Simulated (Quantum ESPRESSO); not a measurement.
## Monolayer T-SnS2, strain -2 %: surface electronic structure

How far below the vacuum do the levels of monolayer T-SnS2, strain -2 % lie, and where along the normal do they sit? Spin–orbit coupling is left out of the bands unless a step names it.

Calculated with Quantum ESPRESSO 7.5; DFT, PBEsol, plane waves, ultrasoft GBRV pseudopotentials, scalar-relativistic.

## Step 1: The starting structure

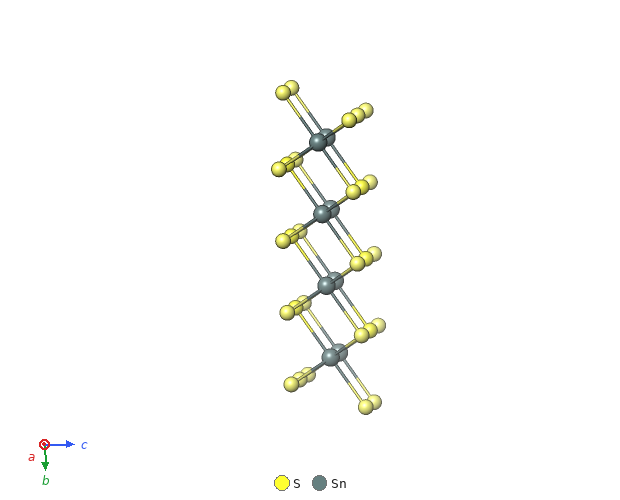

Start, viewed from the side, with the c axis across the page; sulfur yellow, tin teal. 1×3×1 cells are drawn. Some periodic images of atoms are drawn too.

The cell holds 3 atoms: 2 S and 1 Sn. Cell: a = 3.566 Å, b = 3.566 Å, c = 17.934 Å, α = 90.0°, β = 90.0°, γ = 120.0°. It derives from SnS2. How the cell was made: sheets cut from a layered crystal; 1 sheet; biaxial strain (%): -2. Regions: L1, 1 atom (1 S); L2, 1 atom (1 Sn); L3, 1 atom (1 S). Vacuum lies along c.

## Step 2: Relaxation

The cut or typed positions aren't at rest, and spectra shift with geometry, so the relaxation comes first. A dispersion term is on.

relax.in reads:

```
&control
  calculation = 'relax'
  prefix = 'pes'
  outdir = './tmp'
  pseudo_dir = './pp'
  tprnfor = .true.
  nstep = 45
  forc_conv_thr = 0.00117
/
&system
  ibrav = 0
  nat = 3
  ntyp = 2
  ecutwfc = 40.0
  ecutrho = 200.0
  occupations = 'smearing'
  nbnd = 21
  smearing = 'fd'
  degauss = 0.00147
  vdw_corr = 'dft-d3'
  dftd3_version = 4
/
&electrons
  conv_thr = 1.8e-08
  mixing_beta = 0.3
  electron_maxstep = 120
  mixing_mode = 'local-TF'
/
&ions
/
ATOMIC_SPECIES
S 32.0600 s_pbesol_v1.4.uspp.F.UPF
Sn 118.7100 sn_pbesol_v1.4.uspp.F.UPF
CELL_PARAMETERS angstrom
 3.566220000 0.000000000 0.000000000
 -1.783110000 3.088437115 0.000000000
 0.000000000 0.000000000 17.934000000
ATOMIC_POSITIONS crystal
S 0.333333333 0.666666667 0.581799933
Sn 0.000000000 0.000000000 0.500000000
S 0.666666667 0.333333333 0.418200067
K_POINTS automatic
6 6 1 0 0 0
```

Command:

```
> OMP_NUM_THREADS=1 mpirun -n 4 pw.x -nk 4 -in relax.in > relax.out
```

Log:

```text
Program PWSCF v.7.5 starts

     This program is part of the open-source Quantum ESPRESSO suite
     for quantum simulation of materials; please cite
         "P. Giannozzi et al., J. Phys.:Condens. Matter 21 395502 (2009);
         "P. Giannozzi et al., J. Phys.:Condens. Matter 29 465901 (2017);
         "P. Giannozzi et al., J. Chem. Phys. 152 154105 (2020);
          URL
     in publications or presentations arising from this work. More details at

     Parallel version (MPI & OpenMP), running on       4 processor cores
     Number of MPI processes:                 4
     Threads/MPI process:                     1

     MPI processes distributed on     1 nodes
     194439 MiB available memory on the printing compute node when the environment starts

     Current dimensions of program PWSCF are:
     Max number of different atomic species (ntypx) = 10
     Max number of k-points (npk) =  40000
     Max angular momentum in pseudopotentials (lmaxx) =  4
     Message from routine setup:
     using ibrav=0 with symmetry is DISCOURAGED, use correct ibrav instead

     K-points division:     npool     =       4
     Subspace diagonalization in iterative solution of the eigenvalue problem:
     a serial algorithm will be used

     G-vector sticks info
     --------------------
     sticks:   dense  smooth     PW     G-vecs:    dense   smooth      PW
     Sum         637     499    151                63645    45551    7605

     Using Slab Decomposition

     bravais-lattice index     =            0
     lattice parameter (alat)  =       6.7392  a.u.
     unit-cell volume          =    1332.9709 (a.u.)^3
     number of atoms/cell      =            3
     number of atomic types    =            2
     number of electrons       =        26.00
     number of Kohn-Sham states=           21
     kinetic-energy cutoff     =      40.0000  Ry
     charge density cutoff     =     200.0000  Ry
     scf convergence threshold =      1.8E-08
     mixing beta               =       0.3000
     number of iterations used =            8  local-TF  mixing
     energy convergence thresh.=      1.0E-04
     force convergence thresh. =      1.2E-03
     Exchange-correlation= SLA  PW   PSX  PSC
                           (   1   4  10   8   0   0   0)
     nstep                     =           45

     celldm(1)=   6.739179  celldm(2)=   0.000000  celldm(3)=   0.000000
     celldm(4)=   0.000000  celldm(5)=   0.000000  celldm(6)=   0.000000

     crystal axes: (cart. coord. in units of alat)
               a(1) = (   1.000000   0.000000   0.000000 )
               a(2) = (  -0.500000   0.866025   0.000000 )
               a(3) = (   0.000000   0.000000   5.028854 )

     reciprocal axes: (cart. coord. in units 2 pi/alat)
               b(1) = (  1.000000  0.577350 -0.000000 )
               b(2) = (  0.000000  1.154701  0.000000 )
               b(3) = (  0.000000 -0.000000  0.198852 )

     PseudoPot. # 1 for S  read from file:
     ./pp/s_pbesol_v1.4.uspp.F.UPF
     Pseudo is Ultrasoft + core correction, Zval =  6.0
     Generated by new atomic code, or converted to UPF format
     Using radial grid of  907 points,  6 beta functions with:
                l(1) =   0
                l(2) =   0
                l(3) =   1
                l(4) =   1
                l(5) =   2
                l(6) =   2
     Q(r) pseudized with  8 coefficients,  rinner =    1.300   1.300   1.300
                                                       1.300   1.300

     PseudoPot. # 2 for Sn read from file:
     ./pp/sn_pbesol_v1.4.uspp.F.UPF
     Pseudo is Ultrasoft + core correction, Zval = 14.0
     Generated by new atomic code, or converted to UPF format
     Using radial grid of  891 points,  6 beta functions with:
                l(1) =   0
                l(2) =   0
                l(3) =   1
                l(4) =   1
                l(5) =   2
                l(6) =   2
     Q(r) pseudized with  8 coefficients,  rinner =    1.350   1.350   1.350
                                                       1.350   1.350

     atomic species   valence    mass     pseudopotential
     S                 6.00    32.06000     S ( 1.00)
     Sn               14.00   118.71000     Sn( 1.00)

     12 Sym. Ops., with inversion, found

   Cartesian axes

     site n.     atom                  positions (alat units)
         1        S      tau(   1) = (  -0.0000000   0.5773503   2.9257870  )
         2        Sn     tau(   2) = (   0.0000000   0.0000000   2.5144270  )
         3        S      tau(   3) = (   0.5000000   0.2886751   2.1030671  )

     --------------------------------------------
     DFT-D3 Dispersion Correction (3-body terms):
     --------------------------------------------
       Reference C6 values for interpolation:

         atom   Coordination number   C6
         S          0.000           268.01
         S          0.995           261.99
         S          1.990           251.62
         Sn         0.000          1255.14
         Sn         0.951          1084.09
         Sn         1.950          1010.83
         Sn         2.926           818.29
         Sn         3.912           672.20

       Values used:

         atom   Coordination number  R0_AB[au]  C6      C8
         S          3.113            3.128    251.62  12327.26
         Sn         7.539            3.957    672.20  84369.06
         S          3.113            3.128    251.62  12327.26

         Molecular C6 ( Ry / a.u.^6 ) =      3319.24

     number of k points=     7  Fermi-Dirac smearing, width (Ry)=  0.0015
                       cart. coord. in units 2pi/alat
        k(    1) = (   0.0000000   0.0000000   0.0000000), wk =   0.0555556
        k(    2) = (   0.0000000   0.1924501   0.0000000), wk =   0.3333333
        k(    3) = (   0.0000000   0.3849002   0.0000000), wk =   0.3333333
        k(    4) = (   0.0000000  -0.5773503   0.0000000), wk =   0.1666667
        k(    5) = (   0.1666667   0.2886751   0.0000000), wk =   0.3333333
        k(    6) = (   0.1666667   0.4811252   0.0000000), wk =   0.6666667
        k(    7) = (   0.3333333   0.5773503   0.0000000), wk =   0.1111111

     Dense  grid:    63645 G-vectors     FFT dimensions: (  32,  32, 160)

     Smooth grid:    45551 G-vectors     FFT dimensions: (  27,  27, 144)

     Estimated max dynamical RAM per process >      98.58 MB

     Estimated total dynamical RAM >     347.70 MB

     Initial potential from superposition of free atoms

     starting charge      24.9999, renormalised to      26.0000

     negative rho (up, down):  1.664E-04 0.000E+00
[...]
5.5210   6.5815   7.1810   7.1810   7.3424

     the Fermi energy is    -1.2294 ev

!    total energy              =    -207.05864226 Ry
     estimated scf accuracy    <          1.1E-10 Ry
     smearing contrib. (-TS)   =      -0.00000000 Ry
     internal energy E=F+TS    =    -207.05864226 Ry

     The total energy is F=E-TS. E is the sum of the following terms:
     one-electron contribution =    -794.01329812 Ry
     hartree contribution      =     403.83443326 Ry
     xc contribution           =     -59.39561163 Ry
     ewald contribution        =     242.55677482 Ry
     DFT-D3 Dispersion         =      -0.04094059 Ry

     convergence has been achieved in   9 iterations

[...]
Forces acting on atoms (cartesian axes, Ry/au):

     atom    1 type  1   force =    -0.00000000   -0.00000000    0.00075779
     atom    2 type  2   force =     0.00000000    0.00000000    0.00000000
     atom    3 type  1   force =    -0.00000000   -0.00000000   -0.00075779

     Total force =     0.001072     Total SCF correction =     0.000005
     Energy error            =      1.9E-04 Ry
     Gradient error          =      7.6E-04 Ry/Bohr

     number of scf cycles    =   4
     number of bfgs steps    =   3

     energy             old  =    -207.0584511252 Ry
     energy             new  =    -207.0586422640 Ry

     CASE: energy            _new < energy            _old

     new trust radius        =       0.0030209603 bohr
     new conv_thr            =       0.0000000002 Ry

ATOMIC_POSITIONS (crystal)
S                0.3333333330        0.6666666670        0.5835491661
Sn               0.0000000000        0.0000000000        0.5000000000
S                0.6666666670        0.3333333330        0.4164508339

     XML data file
     NEW-OLD atomic charge density approx. for the potential

     negative rho (up, down):  4.434E-05 0.000E+00

     total cpu time spent up to now is       30.3 secs

     per-process dynamical memory:    56.7 Mb

     Self-consistent Calculation

     iteration #  1     ecut=    40.00 Ry     beta= 0.30
     Davidson diagonalization with overlap
     ethr =  1.00E-06,  avg # of iterations =  2.0

     Threshold (ethr) on eigenvalues was too large:
     Diagonalizing with lowered threshold

     Davidson diagonalization with overlap
     ethr =  5.82E-09,  avg # of iterations =  5.3

     negative rho (up, down):  4.395E-05 0.000E+00

     total cpu time spent up to now is       31.6 secs

     total energy              =    -207.05864467 Ry
     estimated scf accuracy    <       0.00000049 Ry

     iteration #  2     ecut=    40.00 Ry     beta= 0.30
     Davidson diagonalization with overlap
     ethr =  1.90E-09,  avg # of iterations =  1.1

     negative rho (up, down):  4.291E-05 0.000E+00

     total cpu time spent up to now is       32.4 secs

     total energy              =    -207.05864454 Ry
     estimated scf accuracy    <       0.00000030 Ry

     iteration #  3     ecut=    40.00 Ry     beta= 0.30
     Davidson diagonalization with overlap
     ethr =  1.16E-09,  avg # of iterations =  2.0

     negative rho (up, down):  4.308E-05 0.000E+00

     total cpu time spent up to now is       33.2 secs

     total energy              =    -207.05864459 Ry
     estimated scf accuracy    <          5.1E-09 Ry

     iteration #  4     ecut=    40.00 Ry     beta= 0.30
     Davidson diagonalization with overlap
     ethr =  1.95E-11,  avg # of iterations =  4.7

     negative rho (up, down):  4.332E-05 0.000E+00

     total cpu time spent up to now is       34.0 secs

     total energy              =    -207.05864459 Ry
     estimated scf accuracy    <          3.1E-09 Ry

     iteration #  5     ecut=    40.00 Ry     beta= 0.30
     Davidson diagonalization with overlap
     ethr =  1.17E-11,  avg # of iterations =  2.0

     negative rho (up, down):  4.338E-05 0.000E+00

     total cpu time spent up to now is       34.8 secs

     total energy              =    -207.05864459 Ry
     estimated scf accuracy    <          1.2E-09 Ry

     iteration #  6     ecut=    40.00 Ry     beta= 0.30
     Davidson diagonalization with overlap
     ethr =  4.66E-12,  avg # of iterations =  2.0

     negative rho (up, down):  4.420E-05 0.000E+00

     total cpu time spent up to now is       35.3 secs

     End of self-consistent calculation

          k = 0.0000 0.0000 0.0000 (  5649 PWs)   bands (ev):

[...]
3.4360   4.0670   4.2370   5.0849   6.3779

          k = 0.0000 0.1925 0.0000 (  5678 PWs)   bands (ev):

[...]
4.0386   4.4682   4.7149   5.5644   5.8435

          k = 0.0000 0.3849 0.0000 (  5702 PWs)   bands (ev):

[...]
4.5148   4.7031   5.6032   6.1550   6.6927

          k = 0.0000-0.5774 0.0000 (  5710 PWs)   bands (ev):

   -23.0491 -22.9183 -22.9064 -22.8282 -22.8242 -13.9479 -13.3307  -9.1142
    -6.8937  -4.4955  -4.4458  -2.8707  -2.4476  -0.6346   2.5237   3.8168
     3.8823   4.4812   7.3523   7.5504   7.8676

          k = 0.1667 0.2887 0.0000 (  5687 PWs)   bands (ev):

   -22.9976 -22.9269 -22.8927 -22.8707 -22.8425 -15.0670 -13.5123  -7.8768
    -5.4325  -5.0757  -3.5906  -3.1038  -2.6472   0.9075   3.4643   3.7472
     4.2273   5.1777   5.4260   5.8305   6.1446

          k = 0.1667 0.4811 0.0000 (  5702 PWs)   bands (ev):

   -23.0212 -22.9284 -22.9022 -22.8509 -22.8252 -14.0540 -13.2211  -8.9380
    -6.5008  -5.3398  -4.6221  -3.2103  -2.6891   0.3050   3.4278   3.8762
     4.5623   4.8046   6.7266   7.2830   7.5608

          k = 0.3333 0.5774 0.0000 (  5691 PWs)   bands (ev):

   -22.9775 -22.9775 -22.8714 -22.8714 -22.8305 -13.3647 -13.3647  -9.3037
    -6.0194  -6.0194  -5.6385  -3.0258  -3.0258   0.4656   3.7347   3.7347
     5.5151   6.5879   7.1855   7.1855   7.3447

     the Fermi energy is    -1.2296 ev

!    total energy              =    -207.05864459 Ry
     estimated scf accuracy    <          7.4E-11 Ry
     smearing contrib. (-TS)   =      -0.00000000 Ry
     internal energy E=F+TS    =    -207.05864459 Ry

     The total energy is F=E-TS. E is the sum of the following terms:
     one-electron contribution =    -793.69609878 Ry
     hartree contribution      =     403.67679409 Ry
     xc contribution           =     -59.39373314 Ry
     ewald contribution        =     242.39532397 Ry
     DFT-D3 Dispersion         =      -0.04093073 Ry

     convergence has been achieved in   6 iterations

     negative rho (up, down):  4.420E-05 0.000E+00

     Forces acting on atoms (cartesian axes, Ry/au):

     atom    1 type  1   force =     0.00000000    0.00000000    0.00000854
     atom    2 type  2   force =    -0.00000000    0.00000000    0.00000000
     atom    3 type  1   force =    -0.00000000    0.00000000   -0.00000854

     Total force =     0.000012     Total SCF correction =     0.000010
     SCF correction compared to forces is large: reduce conv_thr to get better values
     Energy error            =      2.3E-06 Ry
     Gradient error          =      8.5E-06 Ry/Bohr

     bfgs converged in   5 scf cycles and   4 bfgs steps
     (criteria: energy <  1.0E-04 Ry, force <  1.2E-03 Ry/Bohr)

     End of BFGS Geometry Optimization

     Final energy             =    -207.0586445917 Ry

     File ./tmp/pes.bfgs deleted, as requested
Begin final coordinates

ATOMIC_POSITIONS (crystal)
S                0.3333333330        0.6666666670        0.5835491661
Sn               0.0000000000        0.0000000000        0.5000000000
S                0.6666666670        0.3333333330        0.4164508339
End final coordinates

     XML data file, charge density, pseudopotentials, collected wavefunctions

     Called by init_run:

     Called by electrons:

     Called by c_bands:

     Called by *egterg:

     Called by h_psi:
                                        0.00s GPU  (     390 calls)

     General routines

     Parallel routines

=------------------------------------------------------------------------------=
   JOB DONE.
=------------------------------------------------------------------------------=
```

Wall time 36 s (4 MPI ranks of Arm Neoverse V2, shared host); 2.4 min of CPU time.

Step by step:

```
step  energy less that of the first step (eV)  largest force (eV/Å)
   1                                   0.0000                0.3857
   2                                  -0.0053                0.2866
   3                                  -0.0094                0.1791
   4                                  -0.0120                0.0195
   5                                  -0.0120                0.0002
```

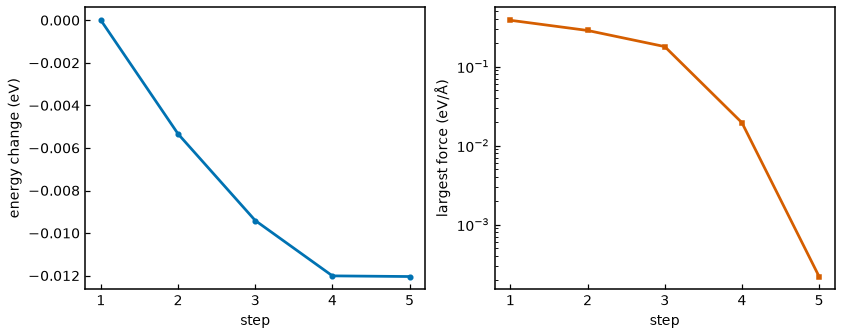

Energy and largest force along the relaxation.

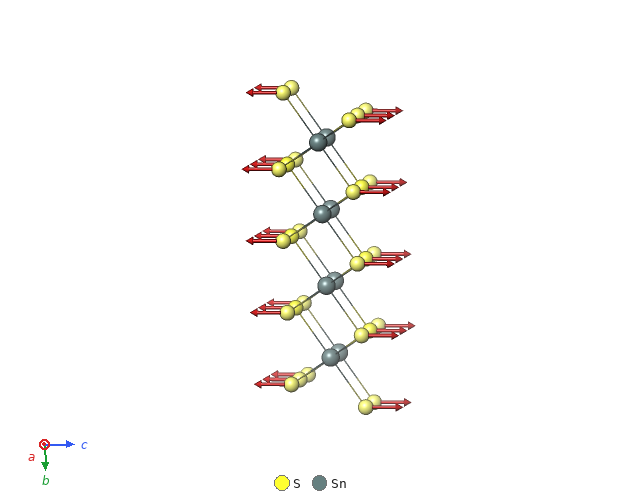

Displacements in the relaxation, exaggerated; the longest in the cell stands for 0.03 Å. 1×3×1 cells are drawn. Some periodic images of atoms are drawn too.

The atoms that moved most (Å):

| atom | dx | dy | dz | length |
| --- | --- | --- | --- | --- |
| S3 | 0.000 | 0.000 | -0.031 | 0.031 |
| S1 | 0.000 | 0.000 | 0.031 | 0.031 |

Final coordinates:

```
CELL_PARAMETERS angstrom
3.56622 0.00000 0.00000
-1.78311 3.08844 0.00000
0.00000 0.00000 17.93400
ATOMIC_POSITIONS crystal
S 0.33333 0.66667 0.58355
Sn 0.00000 0.00000 0.50000
S 0.66667 0.33333 0.41645
```

A gap read on the k-mesh alone can miss the band edges.

Numbers from this step:

| Property | Result |
| --- | --- |
| free energy | -2817.1764 eV |
| Fermi energy | -1.230 eV |
| gap on the k-mesh | 1.479 eV |

The relaxation ends 4.0 meV an atom lower, with a largest force of 2.2e-4 eV/Å.

[end of part 1 of 3]

[Logs are printed without paths, hosts, clocks, repeated set-up lines and the standing remarks that a program may print on its own settings, such as how far it seeks lower states.]

[Hosts, paths, dates, database ids (printed as entryN), source tags and the programs' standing remarks are cut or masked in the printed files.]

[Maps of the electrostatic potential energy from the unnamed code leave out the sawtooth potential of an applied field or a dipole correction, so their vacuum need not be flat; work functions include it.]
